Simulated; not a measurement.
## TiO$_{2}$: geometry relaxation (part 1 of 2)

TiO$_{2}$ (P2₁/c, 12 atoms in the cell), computed with DFT, PBE, plane-wave PAW, default files, scalar-relativistic, frozen cores, no spin polarisation.

The structure derives from an entry of the Crystallography Open Database. It belongs to a series of runs on one base structure; here: ions relaxed at fixed cell. Figures and captions count atoms from 1; the log counts them from 0 in places.

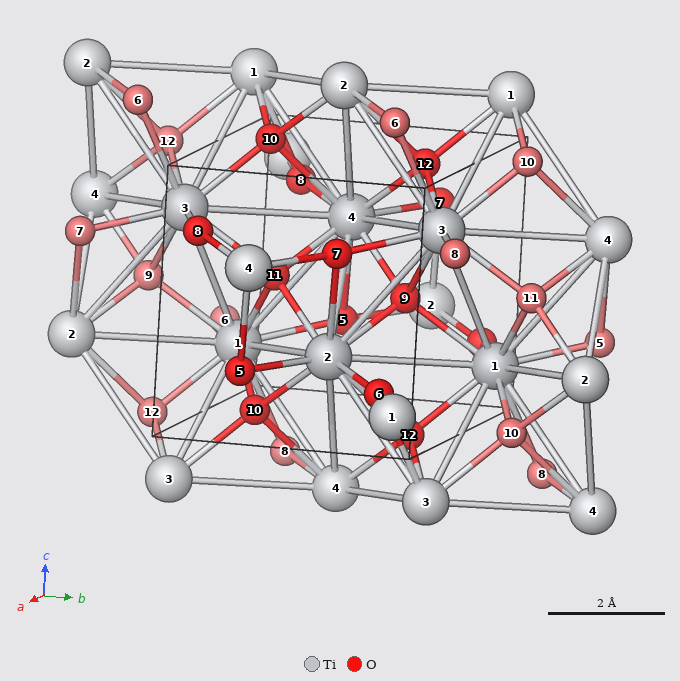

*The starting structure (ball-and-stick view of the cell of the calculation, seen slightly off an axis; neighbours outside the cell are drawn fainter; atoms are numbered from 1 in the order of the input).*

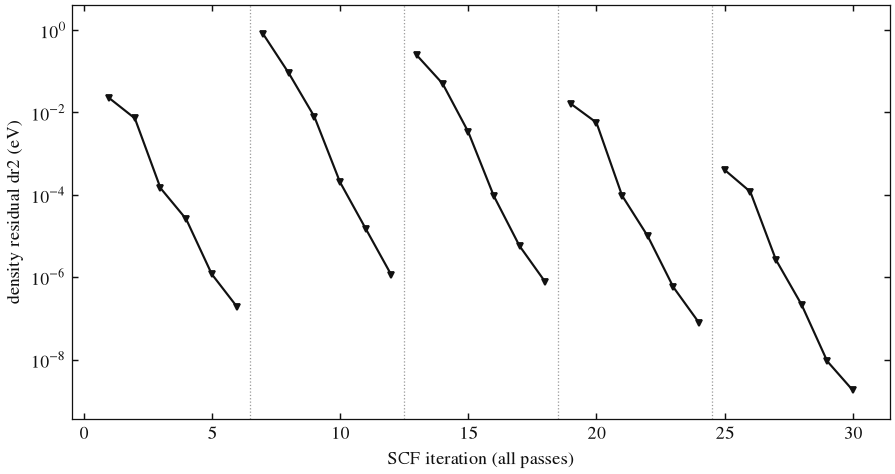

*Convergence of the self-consistent field: density residual dr2 against the SCF iteration. The dotted lines part the SCF passes of the relaxation: geometry steps, rejected trials and re-solves on a re-selected basis.*

The 5 passes take 6 iterations each, 30 in all.

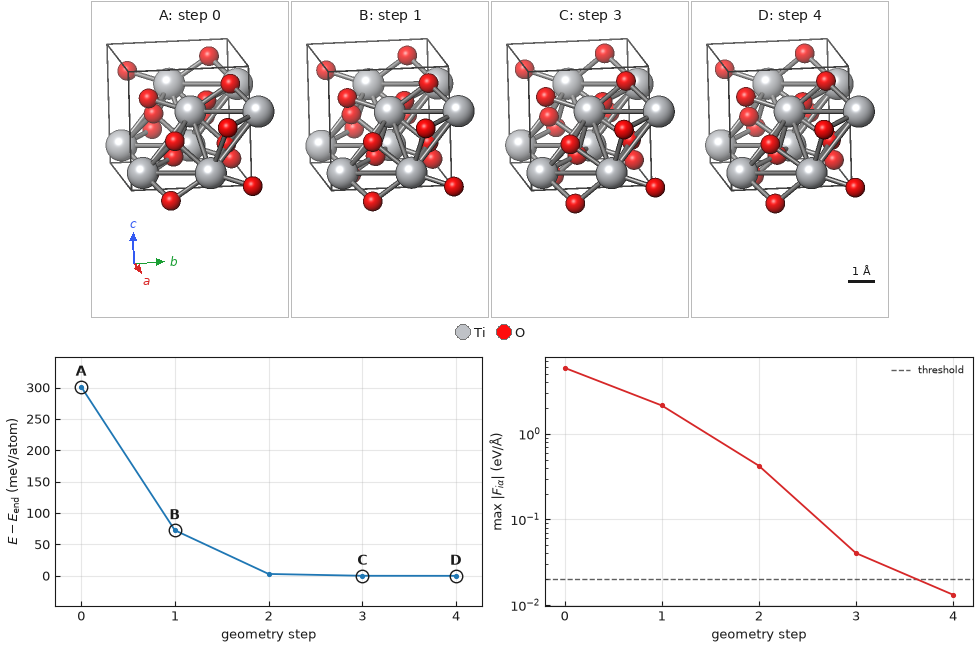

*Frames of the relaxation (ball-and-stick view of the cell of the calculation, repeated 2 × 1 × 1, seen slightly off an axis) above the curves, on which the letters mark them (the first geometry is step 0 here and step 1 in the log).*

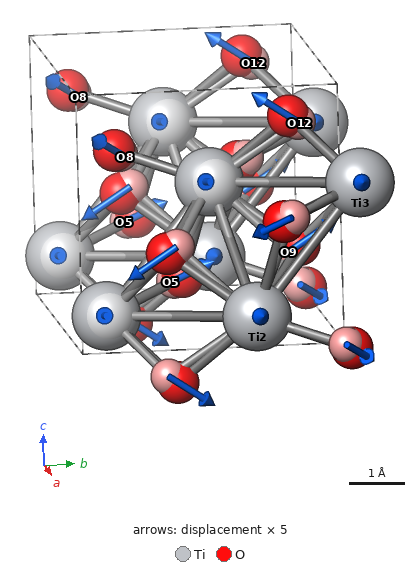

*Start (faint) and end (solid) with the displacements as blue arrows, magnified 5 times (ball-and-stick view of the cell of the calculation, repeated 2 × 1 × 1, seen slightly off an axis).*

The largest moves, 0.22 Å, are those of O9, O10, O11 and O12. Largest moves by element: O 0.22 Å, Ti 0.14 Å. The cell doesn't change. Distances before and after: Ti1–O8 2.274 → 2.041 Å, Ti1–O10 1.821 → 2.031 Å, Ti1–Ti3 3.000 → 3.184 Å, Ti1–Ti2 2.981 → 3.147 Å. Among the angles that change: Ti3–O8–Ti4 157.5° → 144.7°, Ti2–O12–Ti4 95.1° → 106.8°, Ti1–O12–Ti4 147.1° → 138.5°. The space group stays P2_1/c (No. 14). Over 4 geometry steps the energy falls by 301 meV per atom. The largest force component goes from 5.9 to 0.013 eV/Å. (Atoms are counted from 1 in the order of the input.)

The input that produced these results follows, with the program's output.

**Input file**
```yaml
crystal:
  lattice:
    - [4.589, 0.0, 0.0]
    - [0.0, 4.849, 0.0]
    - [-0.7081993865, 0.0, 4.6827502206]
  atoms:
    - { symbol: Ti, position: [0.309, 0.045, 0.218] }
    - { symbol: Ti, position: [0.691, 0.545, 0.282] }
    - { symbol: Ti, position: [0.691, 0.955, 0.782] }
    - { symbol: Ti, position: [0.309, 0.455, 0.718] }
    - { symbol: O, position: [0.056, 0.347, 0.282] }
    - { symbol: O, position: [0.944, 0.847, 0.218] }
    - { symbol: O, position: [0.944, 0.653, 0.718] }
    - { symbol: O, position: [0.056, 0.153, 0.782] }
    - { symbol: O, position: [0.425, 0.727, 0.463] }
    - { symbol: O, position: [0.575, 0.227, 0.037] }
    - { symbol: O, position: [0.575, 0.273, 0.537] }
    - { symbol: O, position: [0.425, 0.773, 0.963] }
kpoints:
  mp_grid: { grid: [5, 5, 5] }
scf:
  occupations: { method: fermi_dirac, width: 0.02 }
hamiltonian:
  xc: pbe
  pseudopotentials: { kind: paw, frozen_core: stored }
output:
  forces: true
  stress: true
  populations: true
  efg: { quadrupole_moments_barn: { Ti: 0.247, O: -0.02558 } }
relax:
  f_tol: 0.02
  max_steps: 60
```

Run as:
```bash
dft run input.yaml --threads 1 --pin off --max-ram 3072MiB --backend cpu --events-out ev --progress --plain --runs-dir out
```

**What the program printed**
```
Warning: output.stress: scf.convergence.dr2_threshold = 1e-7 eV (the SCF's general default) is looser than the 1.2e-9 eV advised for a printed stress (1e-10 eV for each atom of the cell: 12). What an SCF threshold leaves in a stress goes as its square root, and in the free energy as the threshold itself, and one threshold admits the most on a small cell: of the crystals measured, under no hybrid functional and no lock of the moments, on runs that ended without the residual-converged pass, on stresses that held no estimate of that error, the worst erred by over 100 MPa in a component at 1e-7 eV an atom and by under 5 at 1e-10. Every solve of this run answers to scf.convergence.dr2_threshold, and the tensor of one is reported: a single SCF on the reported geometry and on this run's grids (its basis.xc_grid and basis.ecutrho_ratio typed), with scf.convergence.dr2_threshold at 1.2e-9 eV or tighter, prints it and tightens no other solve. Else set scf.convergence.dr2_threshold to 1.2e-9 eV or tighter. The threshold is an SCF's pass mark: one that does not reach it within its budget of iterations ends unconverged, or closes short of it on a stop that the run arms, and scf.convergence.dr2_threshold's page says what that costs each kind of run
Engine: dft, x86_64-unknown-linux-gnu
Pseudopotentials: kind: paw
Pseudopotential: Ti, paw, valence charge 12, recommended cutoff 420 eV (normal), Ti.paw
Pseudopotential: O, paw, valence charge 6, recommended cutoff 420 eV (normal), O.paw
Functional definition: PBE
  parameter kappa = 0.804
  parameter beta = 0.06672455060314922
  exchange = pbe_x(kappa = kappa, mu = beta*pi^2/3)
  correlation = pbe_c(beta = beta)
Crystal: 12 atoms, lattice volume = 104.201 Å³
Basis set: ecut = 420 eV, 2023 PW (Γ), exchange–correlation on 64×72×64 points (8 copies of the dense FFT grid, shifted against one another)
Bands: 60, of which v1, the nominal top of the filled ones, is band 48 counted from 1 (47 counted from 0)
Symmetry: 4 space group operations
Space group: P21/c (ITA 14), of the structure as read, at distance tolerance 4.7e-5 Å
k-points: 39 of 125
Non-local potential: Ti, projectors of the file, l = 0: 3, l = 1: 2, l = 2: 3, l = 3: 1
Non-local potential: O, projectors of the file, l = 0: 2, l = 1: 2, l = 2: 1
PAW form: soft (Blöchl's): semilocal exchange-correlation on the pseudo side does not see the compensation charge
PAW one-centre angular grid: Ti, 590 points (default); XC on 64 Gauss nodes
PAW one-centre angular grid: O, 110 points (default); XC on 64 Gauss nodes
Initial density: superposition of atomic densities (neutral atoms: chi_scale 0, normalization atom), corrected by the library's trained network
Initial wavefunctions: pseudopotential atomic-orbital guess
Functional: x = pbe(κ = 0.804, μ = 0.2195149727645171), c = pbe(β = 0.06672455060314922)
SCF iter   1: F=—  HF=-14549.420823 eV  |F-HF|=—  |Δ(HF+E_count)|=         —  Δρ=7.70e-3  dr2=2.24e-2  ethr=1.77e-3  ⟨swp⟩=6.0  Hψ=8806  notcnv=0  defer=15
preconditioner: auto → Resta (q_TF=auto, 2.691 Å⁻¹)  ε∞=4.8  [insulator: Δε(μ)=1.291 eV  Ē_g=17.461 eV  σ=0.020 eV  W_gap=1.00  n_scr=30 (ndim 8)  ℏωp=34.1 eV  f_vac=0.000  D(μ)=0.00/eV (n_scr^D=0)  ε∞_Penn≈4.8]
SCF iter   2: F=—  HF=-14549.421275 eV  |F-HF|=—  |Δ(HF+E_count)|=   4.52e-4  Δρ=4.04e-3  dr2=7.22e-3  ethr=2.33e-5  ⟨swp⟩=2.0  Hψ=2918  notcnv=0  defer=241
SCF iter   3: F=—  HF=-14549.422339 eV  |F-HF|=—  |Δ(HF+E_count)|=   1.06e-3  Δρ=4.69e-4  dr2=1.46e-4  ethr=7.53e-6  ⟨swp⟩=2.0  Hψ=3405  notcnv=0  defer=241
SCF iter   4: F=—  HF=-14549.422367 eV  |F-HF|=—  |Δ(HF+E_count)|=   2.82e-5  Δρ=1.51e-4  dr2=2.59e-5  ethr=1.53e-7  ⟨swp⟩=2.2  Hψ=3323  notcnv=0  defer=241
iter 5 did not close the SCF: its close was put off for the readings that it lacked (scf_convergence_deferred on its scf_iter line)
SCF iter   5: F=-14549.422374 eV  HF=-14549.422374 eV  |F-HF|=4.81e-9  |Δ(HF+E_count)|=   7.05e-6  Δρ=3.75e-5  dr2=1.19e-6  ethr=2.70e-8  ⟨swp⟩=2.0  Hψ=3012  notcnv=0  defer=241
SCF iter   6: F=-14549.422374 eV  HF=-14549.422374 eV  |F-HF|=8.43e-8  |Δ(HF+E_count)|=   3.45e-7  Δρ=1.43e-5  dr2=1.86e-7  ethr=1.24e-9  ⟨swp⟩=1.9  Hψ=7367  notcnv=0
SCF 1 converged in 6 iterations: F = -14549.422374 eV  dr2 = 1.86e-7
  greatest PAW one-centre occupation: 0.999 electrons in one spin orbital (limit 2), on the Ti atom at site 3 (counted from 0), in its partial waves of l = 0
relax step   1: F+E_penalty+E_count = -14549.42237425 eV  Δ(F+E_penalty+E_count) = +0.000e0 eV  max|allowed force component| = 5.879e0 eV/Å  Δτ_max = 0.0000 Å  (6 SCF iters, dr2 threshold 1.00e-5 eV, accepted)
Initial density: handed on by an earlier stage of this run
Initial wavefunctions: those handed on with the density
iter 1 solved again at ethr=8.22e-4 eV; its pass at ethr=3.10e-3 eV (dr2=7.89e-1 eV) is discarded
SCF iter   1: F=—  HF=-14552.300814 eV  |F-HF|=—  |Δ(HF+E_count)|=         —  Δρ=2.95e-2  dr2=8.10e-1  ethr=8.22e-4  ⟨swp⟩=1.0  Hψ=8590  notcnv=0  defer=118
preconditioner: auto → Resta (q_TF=auto, 2.691 Å⁻¹)  ε∞=4.8  [insulator: Δε(μ)=2.384 eV  Ē_g=17.570 eV  σ=0.020 eV  W_gap=1.00  n_scr=30 (ndim 8)  ℏωp=34.1 eV  f_vac=0.000  D(μ)=0.00/eV (n_scr^D=0)  ε∞_Penn≈4.8]
SCF iter   2: F=—  HF=-14552.179335 eV  |F-HF|=—  |Δ(HF+E_count)|=   1.21e-1  Δρ=1.10e-2  dr2=9.08e-2  ethr=8.22e-4  ⟨swp⟩=2.0  Hψ=3006  notcnv=0  defer=118
SCF iter   3: F=—  HF=-14552.166557 eV  |F-HF|=—  |Δ(HF+E_count)|=   1.28e-2  Δρ=3.42e-3  dr2=7.92e-3  ethr=9.45e-5  ⟨swp⟩=2.0  Hψ=2934  notcnv=0  defer=245
SCF iter   4: F=—  HF=-14552.166033 eV  |F-HF|=—  |Δ(HF+E_count)|=   5.24e-4  Δρ=5.53e-4  dr2=2.04e-4  ethr=8.25e-6  ⟨swp⟩=2.0  Hψ=3342  notcnv=0  defer=245
SCF iter   5: F=—  HF=-14552.166069 eV  |F-HF|=—  |Δ(HF+E_count)|=   3.53e-5  Δρ=1.44e-4  dr2=1.52e-5  ethr=2.13e-7  ⟨swp⟩=2.0  Hψ=3340  notcnv=0  defer=245
SCF iter   6: F=-14552.166075 eV  HF=-14552.166075 eV  |F-HF|=4.45e-8  |Δ(HF+E_count)|=   6.78e-6  Δρ=3.65e-5  dr2=1.14e-6  ethr=1.58e-8  ⟨swp⟩=3.9  Hψ=6211  notcnv=0
SCF 2 converged in 6 iterations: F = -14552.166075 eV  dr2 = 1.14e-6
  greatest PAW one-centre occupation: 0.999 electrons in one spin orbital (limit 2), on the Ti atom at site 2 (counted from 0), in its partial waves of l = 0
relax step   2: F+E_penalty+E_count = -14552.16607542 eV  Δ(F+E_penalty+E_count) = -2.744e0 eV  max|allowed force component| = 2.140e0 eV/Å  Δτ_max = 0.1195 Å  (6 SCF iters, dr2 threshold 1.00e-4 eV, accepted)
iter 1 solved again at ethr=2.48e-4 eV; its pass at ethr=3.10e-3 eV (dr2=2.38e-1 eV) is discarded
SCF iter   1: F=—  HF=-14553.060031 eV  |F-HF|=—  |Δ(HF+E_count)|=         —  Δρ=1.73e-2  dr2=2.43e-1  ethr=2.48e-4  ⟨swp⟩=1.4  Hψ=7602  notcnv=0  defer=246
preconditioner: auto → Resta (q_TF=auto, 2.691 Å⁻¹)  ε∞=4.8  [insulator: Δε(μ)=2.412 eV  Ē_g=17.556 eV  σ=0.020 eV  W_gap=1.00  n_scr=30 (ndim 8)  ℏωp=34.1 eV  f_vac=0.000  D(μ)=0.00/eV (n_scr^D=0)  ε∞_Penn≈4.8]
SCF iter   2: F=—  HF=-14553.012596 eV  |F-HF|=—  |Δ(HF+E_count)|=   4.74e-2  Δρ=7.96e-3  dr2=5.03e-2  ethr=2.48e-4  ⟨swp⟩=2.1  Hψ=3013  notcnv=0  defer=246
SCF iter   3: F=—  HF=-14553.001154 eV  |F-HF|=—  |Δ(HF+E_count)|=   1.14e-2  Δρ=2.07e-3  dr2=3.39e-3  ethr=5.24e-5  ⟨swp⟩=2.2  Hψ=3280  notcnv=0  defer=246
SCF iter   4: F=—  HF=-14553.000871 eV  |F-HF|=—  |Δ(HF+E_count)|=   2.82e-4  Δρ=3.74e-4  dr2=9.33e-5  ethr=3.53e-6  ⟨swp⟩=2.0  Hψ=3152  notcnv=0  defer=246
iter 5 did not close the SCF: its close was put off for the readings that it lacked (scf_convergence_deferred on its scf_iter line)
SCF iter   5: F=-14553.000922 eV  HF=-14553.000920 eV  |F-HF|=1.48e-6  |Δ(HF+E_count)|=   4.88e-5  Δρ=8.46e-5  dr2=5.76e-6  ethr=9.72e-8  ⟨swp⟩=2.0  Hψ=3271  notcnv=0  defer=246
SCF iter   6: F=-14553.000923 eV  HF=-14553.000923 eV  |F-HF|=1.16e-7  |Δ(HF+E_count)|=   3.18e-6  Δρ=2.88e-5  dr2=7.73e-7  ethr=6.00e-9  ⟨swp⟩=2.0  Hψ=6439  notcnv=0
SCF 3 converged in 6 iterations: F = -14553.000923 eV  dr2 = 7.73e-7
relax step   3: F+E_penalty+E_count = -14553.00092330 eV  Δ(F+E_penalty+E_count) = -8.348e-1 eV  max|allowed force component| = 4.231e-1 eV/Å  Δτ_max = 0.1003 Å  (6 SCF iters, dr2 threshold 1.00e-4 eV, accepted)
SCF iter   1: F=—  HF=-14553.039427 eV  |F-HF|=—  |Δ(HF+E_count)|=         —  Δρ=4.76e-3  dr2=1.63e-2  ethr=4.41e-4  ⟨swp⟩=4.0  Hψ=4802  notcnv=0  defer=241
preconditioner: auto → Resta (q_TF=auto, 2.691 Å⁻¹)  ε∞=4.8  [insulator: Δε(μ)=2.427 eV  Ē_g=17.513 eV  σ=0.020 eV  W_gap=1.00  n_scr=30 (ndim 8)  ℏωp=34.1 eV  f_vac=0.000  D(μ)=0.00/eV (n_scr^D=0)  ε∞_Penn≈4.8]
SCF iter   2: F=—  HF=-14553.036900 eV  |F-HF|=—  |Δ(HF+E_count)|=   2.53e-3  Δρ=2.76e-3  dr2=5.68e-3  ethr=1.70e-5  ⟨swp⟩=1.6  Hψ=2758  notcnv=0  defer=242
SCF iter   3: F=—  HF=-14553.035934 eV  |F-HF|=—  |Δ(HF+E_count)|=   9.65e-4  Δρ=4.44e-4  dr2=9.57e-5  ethr=5.92e-6  ⟨swp⟩=2.0  Hψ=3218  notcnv=0  defer=242
SCF iter   4: F=—  HF=-14553.035950 eV  |F-HF|=—  |Δ(HF+E_count)|=   1.59e-5  Δρ=1.18e-4  dr2=9.95e-6  ethr=9.96e-8  ⟨swp⟩=2.0  Hψ=3240  notcnv=0  defer=242
iter 5 did not close the SCF: its close was put off for the readings that it lacked (scf_convergence_deferred on its scf_iter line)
SCF iter   5: F=-14553.035955 eV  HF=-14553.035955 eV  |F-HF|=2.52e-7  |Δ(HF+E_count)|=   4.92e-6  Δρ=2.81e-5  dr2=5.73e-7  ethr=1.04e-8  ⟨swp⟩=2.0  Hψ=3060  notcnv=0  defer=242
SCF iter   6: F=-14553.035955 eV  HF=-14553.035955 eV  |F-HF|=5.32e-9  |Δ(HF+E_count)|=   3.69e-7  Δρ=9.43e-6  dr2=7.85e-8  ethr=5.96e-10  ⟨swp⟩=1.2  Hψ=5980  notcnv=0
SCF 4 converged in 6 iterations: F = -14553.035955 eV  dr2 = 7.85e-8
relax step   4: F+E_penalty+E_count = -14553.03595546 eV  Δ(F+E_penalty+E_count) = -3.503e-2 eV  max|allowed force component| = 4.039e-2 eV/Å  Δτ_max = 0.0441 Å  (6 SCF iters, dr2 threshold 1.12e-5 eV, accepted)
```

Cost: the run behind this (12 atoms in its input) took 28 s of wall time on one thread of AMD EPYC 9R14 (Zen 4), with a peak memory of 0.56 GiB. The host was shared with other jobs. The program was a development build.
